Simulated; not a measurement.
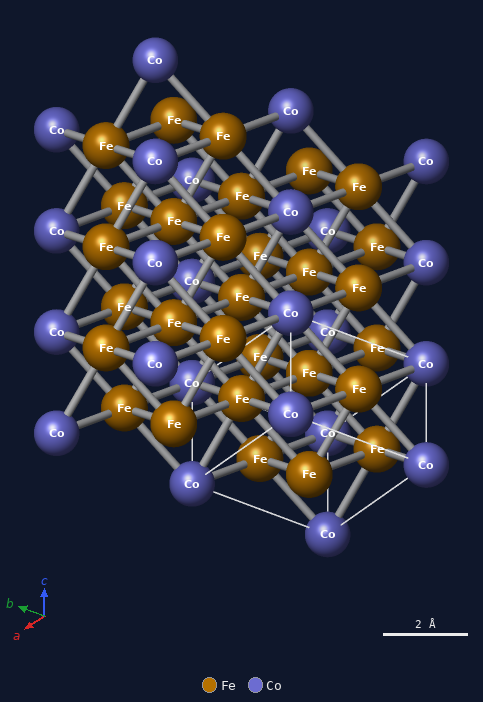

**Figure 1.** The input geometry (ball-and-stick view of the cell of the calculation, repeated 1 × 2 × 3, seen at an oblique angle). An atom can appear more than once, as a periodic image.

**Geometry relaxation of Fe3Co (part 1 of 2)**

Fe3Co (P4/mmm, 4 atoms in the cell), computed with DFT r2SCAN, scalar-relativistic, plane waves, PAW, spin-polarised.

The structure derives from a Materials Project entry. It belongs to a series of runs on one base structure; here: relaxed ecut: 350 eV. Figures and captions count atoms from 1; the log counts them from 0 in places.

The input
```yaml
crystal:
  lattice:
    - [4.023579445, 0.0, 0.0]
    - [0.0, 4.023579445, 0.0]
    - [0.0, 0.0, 2.82770517]
  atoms:
    - { symbol: Fe, position: [0.5, 0.5, 0.0], spin: 2.96 }
    - { symbol: Fe, position: [0.5, 0.0, 0.5], spin: 3.16 }
    - { symbol: Fe, position: [0.0, 0.5, 0.5], spin: 3.16 }
    - { symbol: Co, position: [0.0, 0.0, 0.0], spin: 2.11 }
basis:
  ecutwfc: 350
kpoints:
  mp_grid: { grid: [10, 10, 14] }
hamiltonian:
  xc: r2scan
scf:
  occupations: { method: gaussian, width: 0.1 }
output:
  forces: true
  stress: true
  eigenvalues: true
  populations: true
magnetization:
  spin_polarized: true
relax:
  adjacent_minimum: "off"
  f_tol: 0.01
  max_steps: 60
  cell: { stress_tol: 0.05 }
```

Run on 1 thread of Intel Xeon @ 2.90GHz (Ice Lake), 32 GiB of memory available, shared host.

Launched with:
```bash
dft run input.yaml --threads 1 --pin off --max-ram 2560MiB --backend cpu --events-out ev --progress --plain --runs-dir out
```

Log
```
Warning: basis.ecutwfc = 350 eV is below the records' recommended 500 eV, and the density's cutoff is lower with it unless basis.ecutrho_ratio is high enough to keep the records' density cutoff: compare with a run at a higher cutoff
Engine: dft, x86_64-unknown-linux-gnu
Pseudopotentials: kind: paw
Pseudopotential: Fe, paw, valence charge 16, recommended cutoff 500 eV (meta_gga), Fe.paw
Pseudopotential: Co, paw, valence charge 17, recommended cutoff 500 eV (meta_gga), Co.paw
Functional definition: r2SCAN
  parameter k0 = 0.174
  parameter k1 = 0.065
  parameter a1 = 4.9479
  exchange = r2scan_x(k0 = k0, k1 = k1, a1 = a1)
  correlation = r2scan_c
Crystal: 4 atoms, lattice volume = 45.778 Å³
Basis set: ecut = 350 eV, 697 PW (Γ), exchange–correlation on 100×100×72 points (64 copies of the dense FFT grid, shifted against one another)
Bands: 46, of which v1, the nominal top of the filled ones, is band 33 counted from 1 (32 counted from 0)
Symmetry: 16 space group operations
Space group: P4/mmm (ITA 123), of the structure as read, at distance tolerance 3.6e-5 Å
Magnetic group: BNS 123.339 (UNI 999), of the structure as read, at distance tolerance 3.6e-5 Å
k-points: 168 of 1400
Non-local potential: Fe, projectors of the file, l = 0: 3, l = 1: 2, l = 2: 3, l = 3: 1
Non-local potential: Co, projectors of the file, l = 0: 3, l = 1: 2, l = 2: 3, l = 3: 1
PAW form: soft (Blöchl's): semilocal exchange-correlation on the pseudo side does not see the compensation charge
PAW frozen core: Fe, regenerated for the run's functional (the file was generated under x = pbe(κ = 0.804, μ = 0.2195149727645171), c = pbe(β = 0.06672455060314922))
PAW frozen core: Co, regenerated for the run's functional (the file was generated under x = pbe(κ = 0.804, μ = 0.2195149727645171), c = pbe(β = 0.06672455060314922))
PAW one-centre angular grid: Fe, 590 points (default); XC on 160 Gauss nodes
PAW one-centre angular grid: Co, 590 points (default); XC on 160 Gauss nodes
Initial density: superposition of atomic densities (chi_scale 0.1, normalization cell)
Starting moments: Σ|m| = 11.39 μB on 4 of 4 sites
Initial wavefunctions: pseudopotential atomic-orbital guess
Functional: x = r2scan, c = r2scan; τ floored in thin density (d = 2e-4 eV/Å³)
SCF iter   1: F=—  HF=-18587.941749 eV  |F-HF|=—  |Δ(HF+E_count)|=         —  Δρ=8.42e-2 (↑2.89e-2 ↓8.42e-2)  dr2=3.42e0  dr2_τ=2.76e-2  dr2_m=4.68e-1  M=10.398 μB ∫|m|=10.769 μB  β_m=1.00  ethr=3.10e-3  ⟨swp⟩=5.3  Hψ=49233  notcnv=0  defer=158
Mixer restart at iter 1: flushing history
preconditioner: auto → Kerker (q_TF=auto, 2.892 Å⁻¹)  [metal: Δε(μ)=0.007 eV  Ē_g=9.411 eV  σ=0.100 eV  W_gap=0.04  n_scr=18 (ndim 8)  ℏωp=31.5 eV  f_vac=0.000  D(μ)=2.62/eV (n_scr^D=30)]
spin=Collinear: Kerker preconditioning applied to the charge; magnetization (m = ρ↑ − ρ↓) channel mixes plain (no charge-response kernel on spin).
SCF iter   2: F=—  HF=-18587.675612 eV  |F-HF|=—  |Δ(HF+E_count)|=   2.66e-1  Δρ=2.91e-2 (↑1.01e-2 ↓2.91e-2)  dr2=4.00e-1  dr2_τ=1.88e-2  dr2_m=6.76e-2  M=10.152 μB ∫|m|=11.029 μB  β_m=1.00  ethr=3.10e-3  ⟨swp⟩=2.2  Hψ=26610  notcnv=0  defer=1263  κ⁻¹=1.0e0(r=1)
SCF iter   3: F=—  HF=-18588.443655 eV  |F-HF|=—  |Δ(HF+E_count)|=   7.68e-1  Δρ=1.08e-2 (↑9.14e-3 ↓1.08e-2)  dr2=6.17e-2  dr2_τ=2.01e-3  dr2_m=1.02e-3  M=10.009 μB ∫|m|=11.147 μB  β_m=1.00  ethr=6.15e-4  ⟨swp⟩=2.0  Hψ=23299  notcnv=0  defer=1264  κ⁻¹=3.6e-2(r=2)
SCF iter   4: F=—  HF=-18588.989269 eV  |F-HF|=—  |Δ(HF+E_count)|=         —  Δρ=9.38e-3 (↑6.81e-3 ↓9.38e-3)  dr2=4.13e-2  dr2_τ=9.18e-4  dr2_m=1.59e-3  M=9.948 μB ∫|m|=11.111 μB  β_m=1.00  ethr=9.50e-5  ⟨swp⟩=2.2  Hψ=24976  notcnv=0  defer=1264
Mixer restart at iter 4: flushing history
SCF iter   5: F=—  HF=-18589.245128 eV  |F-HF|=—  |Δ(HF+E_count)|=   2.56e-1  Δρ=7.71e-3 (↑5.88e-3 ↓7.71e-3)  dr2=3.35e-2  dr2_τ=7.66e-4  dr2_m=6.84e-4  M=9.909 μB ∫|m|=11.098 μB  β_m=1.00  ethr=6.36e-5  ⟨swp⟩=2.4  Hψ=26061  notcnv=0  defer=1254  κ⁻¹=1.0e0(r=1)
SCF iter   6: F=—  HF=-18589.511720 eV  |F-HF|=—  |Δ(HF+E_count)|=   2.67e-1  Δρ=5.31e-3 (↑4.20e-3 ↓5.31e-3)  dr2=2.27e-2  dr2_τ=3.66e-4  dr2_m=2.11e-4  M=9.846 μB ∫|m|=11.075 μB  β_m=1.00  ethr=5.15e-5  ⟨swp⟩=2.5  Hψ=29712  notcnv=0  defer=1258  κ⁻¹=4.2e-2(r=2)
SCF iter   7: F=—  HF=-18589.609496 eV  |F-HF|=—  |Δ(HF+E_count)|=   9.78e-2  Δρ=1.39e-3 (↑1.39e-3 ↓1.29e-3)  dr2=1.41e-3  dr2_τ=4.10e-5  dr2_m=3.64e-5  M=9.790 μB ∫|m|=11.038 μB  β_m=1.00  ethr=3.49e-5  ⟨swp⟩=2.0  Hψ=29898  notcnv=0  defer=1261  κ⁻¹=2.0e-3(r=3)
SCF iter   8: F=—  HF=-18589.606909 eV  |F-HF|=—  |Δ(HF+E_count)|=   2.59e-3  Δρ=1.00e-3 (↑8.74e-4 ↓1.00e-3)  dr2=6.69e-4  dr2_τ=1.25e-5  dr2_m=1.43e-5  M=9.796 μB ∫|m|=11.038 μB  β_m=1.00  ethr=2.17e-6  ⟨swp⟩=2.0  Hψ=27743  notcnv=0  defer=1254  κ⁻¹=2.0e-3(r=4)
SCF iter   9: F=—  HF=-18589.610754 eV  |F-HF|=—  |Δ(HF+E_count)|=   3.85e-3  Δρ=4.79e-4 (↑4.05e-4 ↓4.79e-4)  dr2=2.14e-4  dr2_τ=1.69e-6  dr2_m=5.47e-6  M=9.788 μB ∫|m|=11.032 μB  β_m=1.00  ethr=1.03e-6  ⟨swp⟩=2.0  Hψ=21349  notcnv=0  defer=1254  κ⁻¹=8.4e-4(r=5)
SCF iter  10: F=—  HF=-18589.611910 eV  |F-HF|=—  |Δ(HF+E_count)|=   1.16e-3  Δρ=2.20e-4 (↑1.90e-4 ↓2.20e-4)  dr2=9.79e-5  dr2_τ=3.88e-7  dr2_m=4.70e-7  M=9.783 μB ∫|m|=11.031 μB  β_m=1.00  ethr=3.30e-7  ⟨swp⟩=2.0  Hψ=25554  notcnv=0  defer=1254  κ⁻¹=3.7e-4(r=6)
SCF iter  11: F=—  HF=-18589.611932 eV  |F-HF|=—  |Δ(HF+E_count)|=   2.18e-5  Δρ=3.26e-4 (↑1.74e-4 ↓3.26e-4)  dr2=3.72e-5  dr2_τ=1.06e-6  dr2_m=4.37e-6  M=9.783 μB ∫|m|=11.031 μB  β_m=1.00  ethr=1.51e-7  ⟨swp⟩=2.0  Hψ=22466  notcnv=0  defer=1254  κ⁻¹=3.3e-4(r=7)
SCF iter  12: F=—  HF=-18589.611978 eV  |F-HF|=—  |Δ(HF+E_count)|=   4.63e-5  Δρ=1.08e-4 (↑1.02e-4 ↓1.08e-4)  dr2=1.04e-5  dr2_τ=3.39e-7  dr2_m=8.50e-8  M=9.781 μB ∫|m|=11.029 μB  β_m=1.00  ethr=5.72e-8  ⟨swp⟩=2.0  Hψ=26438  notcnv=0  defer=1254  κ⁻¹=9.5e-5(r=8)
SCF iter  13: F=—  HF=-18589.611995 eV  |F-HF|=—  |Δ(HF+E_count)|=   1.70e-5  Δρ=1.19e-4 (↑4.11e-5 ↓1.19e-4)  dr2=7.99e-6  dr2_τ=5.24e-8  dr2_m=7.48e-7  M=9.782 μB ∫|m|=11.029 μB  β_m=1.00  ethr=1.60e-8  ⟨swp⟩=2.0  Hψ=25213  notcnv=0  defer=1254  κ⁻¹=3.1e-5(r=8)
SCF iter  14: F=—  HF=-18589.611997 eV  |F-HF|=—  |Δ(HF+E_count)|=   2.69e-6  Δρ=2.91e-5 (↑2.22e-5 ↓2.91e-5)  dr2=9.02e-7  dr2_τ=6.93e-9  dr2_m=1.62e-8  M=9.782 μB ∫|m|=11.029 μB  β_m=1.00  ethr=1.23e-8  ⟨swp⟩=2.0  Hψ=22150  notcnv=0  defer=1254  κ⁻¹=2.8e-6(r=8)
SCF iter  15: F=—  HF=-18589.611998 eV  |F-HF|=—  |Δ(HF+E_count)|=   5.95e-7  Δρ=1.25e-5 (↑1.25e-5 ↓1.25e-5)  dr2=1.07e-7  dr2_τ=2.17e-9  dr2_m=7.82e-9  M=9.782 μB ∫|m|=11.030 μB  β_m=1.00  ethr=1.39e-9  ⟨swp⟩=2.0  Hψ=26247  notcnv=0  defer=1254  κ⁻¹=4.8e-5(r=8)
SCF iter  16: F=—  HF=-18589.611998 eV  |F-HF|=—  |Δ(HF+E_count)|=   8.61e-8  Δρ=7.76e-6 (↑6.97e-6 ↓7.76e-6)  dr2=2.85e-8  dr2_τ=1.11e-9  dr2_m=4.87e-10  M=9.782 μB ∫|m|=11.029 μB  β_m=1.00  ethr=1.65e-10  ⟨swp⟩=2.0  Hψ=26054  notcnv=0  defer=1254  κ⁻¹=3.6e-5(r=8)
SCF iter  17: F=—  HF=-18589.611998 eV  |F-HF|=—  |Δ(HF+E_count)|=   1.41e-7  Δρ=5.89e-6 (↑5.22e-6 ↓5.89e-6)  dr2=1.68e-8  dr2_τ=5.63e-10  dr2_m=4.46e-10  M=9.782 μB ∫|m|=11.029 μB  β_m=1.00  ethr=4.39e-11  ⟨swp⟩=2.0  Hψ=23646  notcnv=0  defer=1254  κ⁻¹=9.0e-6(r=8)
SCF iter  18: F=-18589.611998 eV  HF=-18589.611998 eV  |F-HF|=5.33e-9  |Δ(HF+E_count)|=   1.73e-7  Δρ=5.41e-6 (↑1.71e-6 ↓5.41e-6)  dr2=2.01e-8  dr2_τ=9.07e-11  dr2_m=1.85e-9  M=9.782 μB ∫|m|=11.029 μB  ethr=2.58e-11  ⟨swp⟩=7.1  Hψ=64510  notcnv=0
SCF 1 converged in 18 iterations: F = -18589.611998 eV  dr2 = 2.01e-8
  greatest PAW one-centre occupation: 1.004 electrons in one spin orbital (limit 2), on the Fe atom at site 1 (counted from 0), in its partial waves of l = 1
relax step   1: F+E_penalty+E_count = -18589.61199828 eV  Δ(F+E_penalty+E_count) = +0.000e0 eV  max|allowed force component| = 4.378e-29 eV/Å  Δτ_max = 0.0000 Å  P = +0.607 GPa  Ω = 45.778 Å³  (18 SCF iters, dr2 threshold 1.00e-7 eV, accepted)
Crystal: 4 atoms, lattice volume = 45.865 Å³
Initial density: handed on by an earlier stage of this run
Starting moments: Σ|m| = 11.39 μB on 4 of 4 sites; this step starts from the density that it was given
Initial wavefunctions: those handed on with the density
iter 1 solved again at ethr=2.62e-7 eV; its pass at ethr=3.10e-3 eV (dr2=1.71e-4 eV) is discarded
SCF iter   1: F=—  HF=-18589.608921 eV  |F-HF|=—  |Δ(HF+E_count)|=         —  Δρ=6.19e-4 (↑6.19e-4 ↓2.92e-4)  dr2=1.85e-4  dr2_τ=1.27e-4  dr2_m=3.33e-5  M=9.786 μB ∫|m|=11.040 μB  β_m=1.00  ethr=2.62e-7  ⟨swp⟩=2.0  Hψ=61569  notcnv=0
preconditioner: auto → none  [metal: Δε(μ)=0.003 eV  Ē_g=9.643 eV  σ=0.100 eV  W_gap=0.02  n_scr=4 (ndim 8)  ℏωp=31.5 eV  f_vac=0.000  D(μ)=1.30/eV (n_scr^D=10)]
SCF iter   2: F=—  HF=-18589.609279 eV  |F-HF|=—  |Δ(HF+E_count)|=   3.57e-4  Δρ=1.59e-4 (↑1.59e-4 ↓1.09e-4)  dr2=3.80e-6  dr2_τ=8.48e-7  dr2_m=4.35e-6  M=9.786 μB ∫|m|=11.037 μB  β_m=1.00  ethr=2.62e-7  ⟨swp⟩=2.0  Hψ=26315  notcnv=0  κ⁻¹=1.0e0(r=1)
SCF iter   3: F=—  HF=-18589.609299 eV  |F-HF|=—  |Δ(HF+E_count)|=   2.08e-5  Δρ=5.60e-5 (↑5.06e-5 ↓5.60e-5)  dr2=1.14e-6  dr2_τ=5.28e-8  dr2_m=6.97e-8  M=9.787 μB ∫|m|=11.037 μB  β_m=1.00  ethr=5.84e-9  ⟨swp⟩=2.0  Hψ=26243  notcnv=0  κ⁻¹=9.2e-3(r=2)
SCF iter   4: F=—  HF=-18589.609313 eV  |F-HF|=—  |Δ(HF+E_count)|=   1.40e-5  Δρ=4.31e-5 (↑3.12e-5 ↓4.31e-5)  dr2=5.52e-7  dr2_τ=1.82e-8  dr2_m=4.76e-8  M=9.787 μB ∫|m|=11.038 μB  β_m=1.00  ethr=1.75e-9  ⟨swp⟩=2.0  Hψ=24432  notcnv=0  κ⁻¹=5.2e-4(r=3)
SCF iter   5: F=—  HF=-18589.609327 eV  |F-HF|=—  |Δ(HF+E_count)|=   1.40e-5  Δρ=2.94e-5 (↑1.91e-5 ↓2.94e-5)  dr2=4.11e-7  dr2_τ=5.27e-9  dr2_m=2.12e-8  M=9.787 μB ∫|m|=11.038 μB  β_m=1.00  ethr=8.49e-10  ⟨swp⟩=2.0  Hψ=26306  notcnv=0  κ⁻¹=1.1e-4(r=4)
SCF iter   6: F=—  HF=-18589.609335 eV  |F-HF|=—  |Δ(HF+E_count)|=   7.47e-6  Δρ=2.17e-5 (↑1.53e-5 ↓2.17e-5)  dr2=3.21e-7  dr2_τ=1.96e-9  dr2_m=8.82e-9  M=9.788 μB ∫|m|=11.038 μB  β_m=1.00  ethr=6.32e-10  ⟨swp⟩=2.5  Hψ=24988  notcnv=0  κ⁻¹=2.4e-5(r=5)
SCF iter   7: F=—  HF=-18589.609344 eV  |F-HF|=—  |Δ(HF+E_count)|=   8.95e-6  Δρ=6.16e-6 (↑5.34e-6 ↓6.16e-6)  dr2=3.59e-8  dr2_τ=3.21e-10  dr2_m=1.56e-9  M=9.789 μB ∫|m|=11.039 μB  β_m=1.00  ethr=4.95e-10  ⟨swp⟩=2.0  Hψ=26443  notcnv=0  κ⁻¹=1.0e-5(r=6)
SCF iter   8: F=-18589.609345 eV  HF=-18589.609345 eV  |F-HF|=2.66e-7  |Δ(HF+E_count)|=   1.39e-6  Δρ=1.68e-5 (↑8.57e-6 ↓1.68e-5)  dr2=3.05e-7  dr2_τ=9.57e-10  dr2_m=1.05e-8  M=9.789 μB ∫|m|=11.039 μB  ethr=5.53e-11  ⟨swp⟩=1.5  Hψ=44079  notcnv=0
SCF 2 converged in 8 iterations: F = -18589.609345 eV  dr2 = 3.05e-7
[... from here on the iterations of each SCF are left out, up to the last one ...]
relax step   2: F+E_penalty+E_count = -18589.60934495 eV  Δ(F+E_penalty+E_count) = +2.653e-3 eV  max|allowed force component| = 3.313e-29 eV/Å  Δτ_max = 0.0000 Å  P = +0.112 GPa  Ω = 45.865 Å³  energy of the carried Pulay correction = -2.953e-3 eV  (8 SCF iters, dr2 threshold 4.00e-7 eV, accepted)
Crystal: 4 atoms, lattice volume = 45.885 Å³
preconditioner: auto → none  [metal: Δε(μ)=0.008 eV  Ē_g=9.640 eV  σ=0.100 eV  W_gap=0.05  n_scr=4 (ndim 8)  ℏωp=31.5 eV  f_vac=0.000  D(μ)=1.30/eV (n_scr^D=10)]
SCF 3 converged in 8 iterations: F = -18589.608681 eV  dr2 = 1.17e-8
relax step   3: F+E_penalty+E_count = -18589.60868119 eV  Δ(F+E_penalty+E_count) = +6.638e-4 eV  max|allowed force component| = 6.705e-30 eV/Å  Δτ_max = 0.0000 Å  P = -0.001 GPa  Ω = 45.885 Å³  energy of the carried Pulay correction = -3.624e-3 eV  (8 SCF iters, dr2 threshold 4.07e-8 eV, accepted)
Initial wavefunctions: pseudopotential atomic-orbital guess (no wavefunctions were taken with the density)
SCF 4 converged in 12 iterations: F = -18589.612296 eV  dr2 = 1.33e-11
relax step   4: F+E_penalty+E_count = -18589.61229619 eV  Δ(F+E_penalty+E_count) = -3.615e-3 eV  max|allowed force component| = 3.077e-29 eV/Å  Δτ_max = 0.0000 Å  P = +0.142 GPa  Ω = 45.885 Å³  stress off target by 2.55e-1 GPa  SCF on the basis re-selected at this cell (its energy is not comparable with the rows above)  (12 SCF iters)
basis re-selected at this cell: Δ(F+E_penalty+E_count) = -3.615e-3 eV, ΔP = +0.143 GPa vs the last step (what re-selecting the basis moved, of the pressure what is left beyond the Pulay correction that the steps carried, after the strain that the cell walked since its last selection, with what the two solves' SCF thresholds leave and, on support functions, any second-order correction that the steps lacked; it is no measure of the basis error at this ecutwfc). This SCF's stress stands 2.55e-1 GPa from its target on what of the cell is left free (relax.cell.stress_tol is 5.00e-2 GPa) and its largest allowed force component is 3.08e-29 eV/Å (relax.f_tol is 1.00e-2 eV/Å): not within both, so this SCF does not close the relaxation
Crystal: 4 atoms, lattice volume = 45.910 Å³
preconditioner: auto → none  [metal: Δε(μ)=0.009 eV  Ē_g=9.636 eV  σ=0.100 eV  W_gap=0.05  n_scr=4 (ndim 8)  ℏωp=31.5 eV  f_vac=0.000  D(μ)=1.30/eV (n_scr^D=10)]
SCF 5 converged in 7 iterations: F = -18589.611464 eV  dr2 = 9.57e-8
relax step   5: F+E_penalty+E_count = -18589.61146448 eV  Δ(F+E_penalty+E_count) = +8.317e-4 eV  max|allowed force component| = 9.861e-30 eV/Å  Δτ_max = 0.0000 Å  P = +0.017 GPa  Ω = 45.910 Å³  energy of the carried Pulay correction = -8.563e-4 eV  (7 SCF iters, dr2 threshold 1.63e-7 eV, accepted)
the search or the solves at the SCF's close seem to have found levels that the self-consistency loop had missed (the run counts 1). By its estimate they hold under 1e-12 electrons; where the run keeps them, the occupations were computed again with them
SCF 6 converged in 13 iterations: F = -18589.612002 eV  dr2 = 1.79e-11
relax step   6: F+E_penalty+E_count = -18589.61200238 eV  Δ(F+E_penalty+E_count) = -5.379e-4 eV  max|allowed force component| = 3.037e-29 eV/Å  Δτ_max = 0.0000 Å  P = +0.037 GPa  Ω = 45.910 Å³  stress off target by 7.47e-2 GPa  SCF on the basis re-selected at this cell (its energy is not comparable with the rows above)  (13 SCF iters)
basis re-selected at this cell: Δ(F+E_penalty+E_count) = -5.379e-4 eV, ΔP = +0.019 GPa vs the last step (what re-selecting the basis moved, of the pressure what is left beyond the Pulay correction that the steps carried, after the strain that the cell walked since its last selection, with what the two solves' SCF thresholds leave and, on support functions, any second-order correction that the steps lacked; it is no measure of the basis error at this ecutwfc). This SCF's stress stands 7.47e-2 GPa from its target on what of the cell is left free (relax.cell.stress_tol is 5.00e-2 GPa) and its largest allowed force component is 3.04e-29 eV/Å (relax.f_tol is 1.00e-2 eV/Å): not within both, so this SCF does not close the relaxation
Crystal: 4 atoms, lattice volume = 45.918 Å³
preconditioner: auto → none  [metal: Δε(μ)=0.008 eV  Ē_g=9.635 eV  σ=0.100 eV  W_gap=0.04  n_scr=4 (ndim 8)  ℏωp=31.5 eV  f_vac=0.000  D(μ)=1.30/eV (n_scr^D=10)]
SCF 7 converged in 7 iterations: F = -18589.611750 eV  dr2 = 8.67e-9
relax step   7: F+E_penalty+E_count = -18589.61175020 eV  Δ(F+E_penalty+E_count) = +2.522e-4 eV  max|allowed force component| = 2.603e-29 eV/Å  Δτ_max = 0.0000 Å  P = +0.003 GPa  Ω = 45.918 Å³  energy of the carried Pulay correction = -2.545e-4 eV  (7 SCF iters, dr2 threshold 1.39e-8 eV, accepted)
iter 1 solved again at ethr=5.34e-9 eV; its pass at ethr=3.10e-3 eV (dr2=3.47e-6 eV) is discarded
```

The r2SCAN cell relaxation behind this (4 atoms in its input) took 13 min of wall time on one thread of Intel Xeon Platinum 8375C (Ice Lake). The machine was shared with other jobs. The program was a development build.
